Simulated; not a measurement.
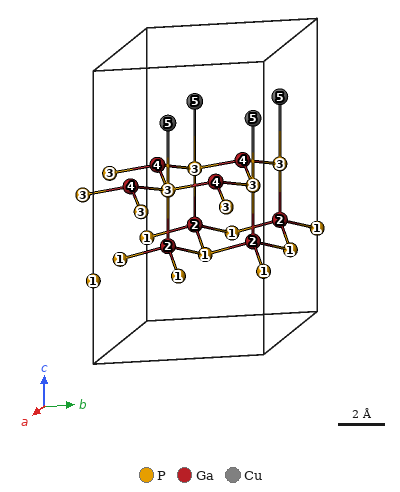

*The input geometry (ball-and-stick view of the 2 × 2 repeat of the cell, with the vacuum cut short, seen slightly off an axis; bonded neighbours outside the cell are drawn too; atoms are numbered from 1 in the order of the input). An atom can appear more than once, as a periodic image.*

## Ga₂CuP₂: single-point calculation (part 1 of 3)

- system: Ga₂CuP₂ (slab, 5 atoms in the cell)
- method: DFT PBE+D3(BJ), scalar-relativistic, plane waves, PAW, PAW set soft_1, spin-polarised

The structure derives from an entry of the Crystallography Open Database. Figures and captions count atoms from 1; the log counts them from 0 in places.

Input
```yaml
crystal:
  lattice:
    - [3.8511296008, 0.0, 0.0]
    - [-1.9255648004, 3.3351760676, 0.0]
    - [0.0, 0.0, 21.3288384494]
  atoms:
    - { symbol: P, position: [0.0, 0.0, 0.1875395141] }
    - { symbol: Ga, position: [0.3333333333, 0.6666666667, 0.2243961175] }
    - { symbol: P, position: [0.3333333333, 0.6666666667, 0.3446989836] }
    - { symbol: Ga, position: [0.6666666667, 0.3333333333, 0.3717426276] }
    - { symbol: Cu, position: [1.3333333333, 0.6666666667, 0.488954824], spin: 1.0 }
basis:
  ecutwfc: 420
kpoints:
  mp_grid: { grid: [9, 9, 1] }
hamiltonian:
  xc: pbe
  pseudopotentials: { kind: paw, paw: { folder: soft_1 } }
  dispersion: d3bj
scf:
  occupations: { method: gaussian, width: 0.05 }
output:
  forces: true
  eigenvalues: true
  populations: true
  write_density: true
  write_potential: true
  elf: true
  volumetric_format: npy
magnetization:
  spin_polarized: true
efield:
  axis: 3
  dipole_correction: true
  ramp_width: 0.04
```

Run on 1 thread of Intel Xeon (Granite Rapids), 32 GiB of memory available, shared host.

Launch command:
```bash
dft run input.yaml --threads 1 --pin off --max-ram 3072MiB --backend cpu --events-out ev --progress --plain --runs-dir out
```

Log
```
Engine: dft, x86_64-unknown-linux-gnu
Pseudopotentials: kind: paw
Pseudopotential: P, paw, valence charge 5, recommended cutoff 420 eV (normal), [file]
Pseudopotential: Ga, paw, valence charge 13, recommended cutoff 420 eV (normal), [file]
Pseudopotential: Cu, paw, valence charge 19, recommended cutoff 420 eV (normal), [file]
Functional definition: PBE
  parameter kappa = 0.804
  parameter beta = 0.06672455060314922
  exchange = pbe_x(kappa = kappa, mu = beta*pi^2/3)
  correlation = pbe_c(beta = beta)
Crystal: 5 atoms, lattice volume = 273.952 Å³
Basis set: ecut = 420 eV, 5387 PW (Γ), exchange–correlation on 54×54×288 points (8 copies of the dense FFT grid, shifted against one another)
Bands: 34, of which v1, the nominal top of the filled ones, is band 28 counted from 1 (27 counted from 0)
Symmetry: 6 space group operations
k-points: 12 of 81 (time reversal used)
Non-local potential: P, projectors of the file, l = 0: 2, l = 1: 2, l = 2: 1
Non-local potential: Ga, projectors of the file, l = 0: 2, l = 1: 2, l = 2: 3, l = 3: 1
Non-local potential: Cu, projectors of the file, l = 0: 3, l = 1: 2, l = 2: 3, l = 3: 1
PAW form: soft (Blöchl's): semilocal exchange-correlation on the pseudo side does not see the compensation charge
PAW one-centre angular grid: P, 110 points (default); XC on 64 Gauss nodes
PAW one-centre angular grid: Ga, 590 points (default); XC on 64 Gauss nodes
PAW one-centre angular grid: Cu, 590 points (default); XC on 64 Gauss nodes
Initial density: superposition of atomic densities (neutral atoms: chi_scale 0, normalization atom)
Starting moments: Σ|m| = 1 μB on 1 of 5 sites
Initial wavefunctions: pseudopotential atomic-orbital guess
Functional: x = pbe(κ = 0.804, μ = 0.2195149727645171), c = pbe(β = 0.06672455060314922)
```

Timing: the PBE+D3(BJ) single point behind this (5 atoms in its input) took 49 s on one thread of Intel Xeon 6975P-C (Granite Rapids). The machine was shared, and the program was a development build.
